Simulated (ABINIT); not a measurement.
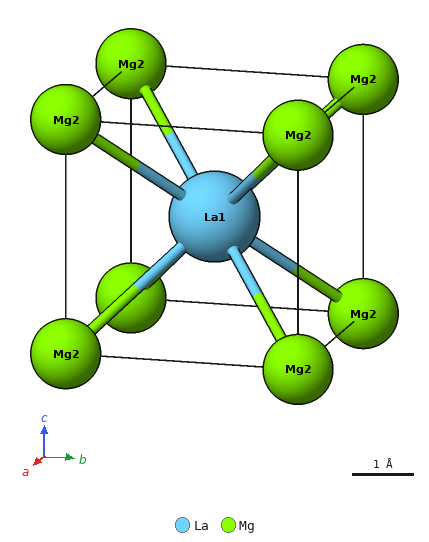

Figure 1. The input geometry (ball-and-stick view of the cell of the calculation, seen slightly off an axis; atoms are numbered from 1 in the order of the input). An atom can appear more than once, as a periodic image. Near neighbours in the periodic cell (some may lie outside the picture): La has 8 Mg at 3.43 Å; Mg has 8 La at 3.43 Å.

## Run report: LaMg, phonon calculation (part 1 of 2)

The run: phonon calculation of LaMg (Pm-3m, 2 atoms in the cell). Method and program: Kohn-Sham DFT of a periodic cell, LDA, JTH PAW LDA v2.0, no spin polarisation (ABINIT 10.8.3).

The structure derives from an entry of the Crystallography Open Database.

**Input file**
```
# Datasets
ndtset 2

# Pseudopotentials
pp_dirpath "./"
pseudos "La.LDA_PW-JTH.xml, Mg.LDA_PW-JTH.xml"

# Structure
acell 3.965 3.965 3.965 Angstrom
rprim
     1.0000000000     0.0000000000     0.0000000000
     0.0000000000     1.0000000000     0.0000000000
     0.0000000000     0.0000000000     1.0000000000
ntypat 2
znucl 57 12
natom 2
typat 1 2
xred
            1/2            1/2            1/2
            0.0            0.0            0.0

# Plane-wave basis
ecut 15.0
pawecutdg 30.0

# k points
ngkpt 8 8 8
nshiftk 1
shiftk 0.0 0.0 0.0

# Exchange and correlation
ixc 7

# Bands and occupations
nband 22
occopt 6
tsmear 0.00499791

# SCF cycle
nstep 80

# Output
prteig 0
prtebands 0
prtwf 0
prtden 0
prtpot 0

# Dataset 1: ground state
kptopt1 1
tolvrs1 1.0e-11
prtwf1 1
tolwfr1 1.0e-14
nbdbuf1 4
nline1 6

# Dataset 2: response at q = 0 to atomic displacements
rfphon2 1
rfatpol2 1 2
rfdir2 1 1 1
getwfk2 1
kptopt2 2
nqpt2 1
qpt2 0.0 0.0 0.0
tolvrs2 1.0e-8
```

**File mrgddb.in**
```
merged_DDB
LaMg
2
runo_DS1_DDB
runo_DS2_DDB
```

**File anaddb.abi**
```
ddb_filepath "merged_DDB"
output_file "anaddb.abo"
outdata_prefix "ana"
asr 2
chneut 0
dipdip 0
dieflag 0
enunit 0
eivec 1
nph1l 1
qph1l 0.0 0.0 0.0 1.0
```

Run on 1 thread of Intel Xeon (Sapphire Rapids), 176 GiB of memory available, shared host.

Launched with:
```bash
abinit run.abi > log 2>&1
mrgddb < mrgddb.in > mrgddb.log 2>&1
anaddb anaddb.abi > anaddb.log 2>&1
```

**What the program printed**
```
.Version 10.8.3 of ABINIT
 DATASET    1 : space group Pm -3 m (#221); Bravais cP (primitive cubic)
================================================================================
 Values of the parameters that define the memory need for DATASET  1.
     intxc =       0    ionmov =       0      iscf =      17    lmnmax =      32
     lnmax =       8     mgfft =      30  mpssoang =       4    mqgrid =    3001
     natom =       2  nloc_mem =       2    nspden =       1   nspinor =       1
    nsppol =       1      nsym =      48    n1xccc =       1    ntypat =       2
    occopt =       6   xclevel =       1
       mpw =        1189          nfft =       27000          nkpt =          35
 PAW method is used; the additional fine FFT grid is defined by:
   mgfftf=        40    nfftf =     64000
================================================================================
================================================================================

 DATASET    2 : space group Pm -3 m (#221); Bravais cP (primitive cubic)
================================================================================
 Values of the parameters that define the memory need for DATASET  2 (RF).
     intxc =       0      iscf =       7    lmnmax =      32     lnmax =       8
     mgfft =      30  mpssoang =       4    mqgrid =    3001     natom =       2
  nloc_mem =       2    nspden =       1   nspinor =       1    nsppol =       1
      nsym =      48    n1xccc =       1    ntypat =       2    occopt =       6
   xclevel =       1
      nfft =       27000          nkpt =         260
================================================================================
================================================================================

--------------------------------------------------------------------------------
------------- Echo of variables that govern the present computation ------------
--------------------------------------------------------------------------------
 -outvars: echo values of preprocessed input variables --------
            acell      7.4927640892E+00  7.4927640892E+00  7.4927640892E+00 Bohr
              amu      1.38905500E+02  2.43050000E+01
             ecut      1.50000000E+01 Hartree
           getwfk1          0
           getwfk2          1
             iscf1         17
             iscf2          7
                       outvar_i_n : Printing only first  50 k-points.
              ixc           7
           jdtset        1    2
                       outvar_i_n : Printing only first  50 k-points.
           kptopt1          1
           kptopt2          2
         kptrlatt        8    0    0      0    8    0      0    0    8
          kptrlen      5.99421127E+01
            natom           2
            nband1         22
            nband2         22
           nbdbuf1          4
           nbdbuf2          2
           ndtset           2
            ngfft          30      30      30
          ngfftdg          40      40      40
             nkpt1         35
             nkpt2        260
            nline1          6
            nline2          4
             nqpt1          0
             nqpt2          1
            nstep          80
             nsym          48
           ntypat           2
                       prtocc : prtvol=0, do not print more k-points.
           occopt           6
        optdriver1          0
        optdriver2          1
        pawecutdg      3.00000000E+01 Hartree
           prtden           0
        prtebands           0
           prteig           0
            prtwf1          1
            prtwf2          0
           rfphon1          0
           rfphon2          1
          spgroup         221
           tolvrs1     1.00000000E-11
           tolvrs2     1.00000000E-08
           tolwfr1     1.00000000E-14
           tolwfr2     0.00000000E+00
           tsmear      4.99791000E-03 Hartree
            typat      1  2
           useylm           1
                       outvars : Printing only first  50 k-points.
           xangst      1.9825000000E+00  1.9825000000E+00  1.9825000000E+00
                       0.0000000000E+00  0.0000000000E+00  0.0000000000E+00
            xcart      3.7463820446E+00  3.7463820446E+00  3.7463820446E+00
                       0.0000000000E+00  0.0000000000E+00  0.0000000000E+00
             xred      5.0000000000E-01  5.0000000000E-01  5.0000000000E-01
                       0.0000000000E+00  0.0000000000E+00  0.0000000000E+00
            znucl       57.00000   12.00000

================================================================================

 chkinp: Checking input parameters for consistency, jdtset=   1.

 chkinp: Checking input parameters for consistency, jdtset=   2.

================================================================================
== DATASET  1 ==================================================================

--- !DatasetInfo
iteration_state: {dtset: 1, }
dimensions: {natom: 2, nkpt: 35, mband: 22, nsppol: 1, nspinor: 1, nspden: 1, mpw: 1189, }
cutoff_energies: {ecut:  15.0, pawecutdg:  30.0, }
electrons: {nelect:   2.10000000E+01, charge:   0.00000000E+00, occopt:   6.00000000E+00, tsmear:   4.99791000E-03, }
meta: {optdriver: 0, ionmov: 0, optcell: 0, iscf: 17, paral_kgb: 0, }
...

 Exchange-correlation functional for the present dataset will be:
  LDA: Perdew-Wang 92 LSD fit to Ceperley-Alder data - ixc=7
  J.P.Perdew and Y.Wang, PRB 45, 13244 (1992)

 Real(R)+Recip(G) space primitive vectors, cartesian coordinates (Bohr,Bohr^-1):
 R(1)=  7.4927641  0.0000000  0.0000000  G(1)=  0.1334621  0.0000000  0.0000000
 R(2)=  0.0000000  7.4927641  0.0000000  G(2)=  0.0000000  0.1334621  0.0000000
 R(3)=  0.0000000  0.0000000  7.4927641  G(3)=  0.0000000  0.0000000  0.1334621
 Unit cell volume ucvol=  4.2065512E+02 bohr^3
 Angles (23,13,12)=  9.00000000E+01  9.00000000E+01  9.00000000E+01 degrees

 Coarse grid specifications (used for wave-functions):

 getcut: wavevector=  0.0000  0.0000  0.0000  ngfft=  30  30  30
         ecut(hartree)=     15.000   => boxcut(ratio)=   2.29651

 getcut : COMMENT -
  Note that boxcut > 2.2 ; recall that boxcut=Gcut(box)/Gcut(sphere) = 2
  is sufficient for exact treatment of convolution.
  Such a large boxcut is a waste : you could raise ecut
  e.g. ecut=   19.777352 Hartrees makes boxcut=2

 Fine grid specifications (used for densities):

 getcut: wavevector=  0.0000  0.0000  0.0000  ngfft=  40  40  40
         ecut(hartree)=     30.000   => boxcut(ratio)=   2.16517

--- Pseudopotential description ------------------------------------------------
- pspini: atom type   1  psp file is ./La.LDA_PW-JTH.xml
 Pseudopotential format is: paw10
 basis_size (lnmax)=  8 (lmn_size= 32), orbitals=   0   0   1   1   2   2   3   3
 Spheres core radius: rc_sph= 2.51647158
 Shapefunction is SIN type: shapef(r)=[sin(pi*r/rshp)/(pi*r/rshp)]**2
 Radius for shape functions =  1.95079210
 Compensation charge density is not taken into account in XC energy/potential

- pspini: atom type   2  psp file is ./Mg.LDA_PW-JTH.xml
 Pseudopotential format is: paw10
 basis_size (lnmax)=  4 (lmn_size=  8), orbitals=   0   0   1   1
 Spheres core radius: rc_sph= 1.90157919
 Shapefunction is SIN type: shapef(r)=[sin(pi*r/rshp)/(pi*r/rshp)]**2
 Radius for shape functions =  1.70710089
 Compensation charge density is not taken into account in XC energy/potential

   1.56922408E+03                                ecore*ucvol(ha*bohr**3)
--------------------------------------------------------------------------------

================================================================================

--- !BeginCycle
iteration_state: {dtset: 1, }
solver: {iscf: 17, nstep: 80, nline: 6, wfoptalg: 10, }
tolerances: {tolwfr: 1.00E-14, tolvrs: 1.00E-11, }
...

     iter   Etot(hartree)      deltaE(h)  residm     nres2
 ETOT  1  -93.762705662492    -9.376E+01 9.186E+00 2.627E+00
 ETOT  2  -95.704250696436    -1.942E+00 1.867E-03 1.705E+00
 ETOT  3  -95.683450494686     2.080E-02 5.135E-03 4.693E-01
 ETOT  4  -95.676697593276     6.753E-03 5.092E-03 2.429E-02
 ETOT  5  -95.676467991208     2.296E-04 3.369E-05 8.072E-03
 ETOT  6  -95.676317102147     1.509E-04 1.018E-04 5.140E-04
 ETOT  7  -95.676314544138     2.558E-06 3.299E-06 4.402E-05
 ETOT  8  -95.676314572612    -2.847E-08 3.603E-07 6.733E-07
 ETOT  9  -95.676314573883    -1.271E-09 4.475E-09 2.151E-07
 ETOT 10  -95.676314576037    -2.154E-09 4.358E-10 5.689E-09
 ETOT 11  -95.676314576023     1.444E-11 4.396E-11 1.322E-09
 ETOT 12  -95.676314576017     5.969E-12 1.076E-11 1.322E-11
 ETOT 13  -95.676314576018    -6.963E-13 1.180E-13 1.596E-12
 ETOT 14  -95.676314576017     4.690E-13 9.978E-15 7.348E-14

 At SCF step   14  max residual=  9.98E-15 < tolwfr=  1.00E-14 AND nres2   =  7.35E-14 < tolvrs=  1.00E-11 =>converged.

 Cartesian components of stress tensor (hartree/bohr^3)
  sigma(1 1)=  1.02287380E-04  sigma(3 2)=  0.00000000E+00
  sigma(2 2)=  1.02287380E-04  sigma(3 1)=  0.00000000E+00
  sigma(3 3)=  1.02287380E-04  sigma(2 1)=  0.00000000E+00

--- !ResultsGS
iteration_state: {dtset: 1, }
comment   : Summary of ground state results
lattice_vectors:
- [  7.4927641,   0.0000000,   0.0000000, ]
- [  0.0000000,   7.4927641,   0.0000000, ]
- [  0.0000000,   0.0000000,   7.4927641, ]
lattice_lengths: [   7.49276,    7.49276,    7.49276, ]
lattice_angles: [ 90.000,  90.000,  90.000, ] # degrees, (23, 13, 12)
lattice_volume:   4.2065512E+02
convergence: {deltae:  4.690E-13, res2:  7.348E-14, residm:  9.978E-15, diffor: null, }
etotal    :  -9.56763146E+01
entropy   :   0.00000000E+00
fermie    :   1.38109860E-01
cartesian_stress_tensor: # hartree/bohr^3
- [  1.02287380E-04,   0.00000000E+00,   0.00000000E+00, ]
- [  0.00000000E+00,   1.02287380E-04,   0.00000000E+00, ]
- [  0.00000000E+00,   0.00000000E+00,   1.02287380E-04, ]
pressure_GPa:  -3.0094E+00
xred      :
- [  5.0000E-01,   5.0000E-01,   5.0000E-01, La]
- [  0.0000E+00,   0.0000E+00,   0.0000E+00, Mg]
cartesian_forces: # hartree/bohr
- [ -0.00000000E+00,  -0.00000000E+00,  -0.00000000E+00, ]
- [ -0.00000000E+00,  -0.00000000E+00,  -0.00000000E+00, ]
force_length_stats: {min:   0.00000000E+00, max:   0.00000000E+00, mean:   0.00000000E+00, }
...

 Integrated electronic density in atomic spheres:
 ------------------------------------------------
 Atom  Sphere_radius  Integrated_density
    1        2.51647          7.89697734
    2        1.90158          8.24483345

================================================================================

 ----iterations are completed or convergence reached----
```

Cost: the LDA phonon run behind this took 4.5 min (wall time) on one thread of Intel Xeon Platinum 8488C (Sapphire Rapids). The machine was shared with other jobs.
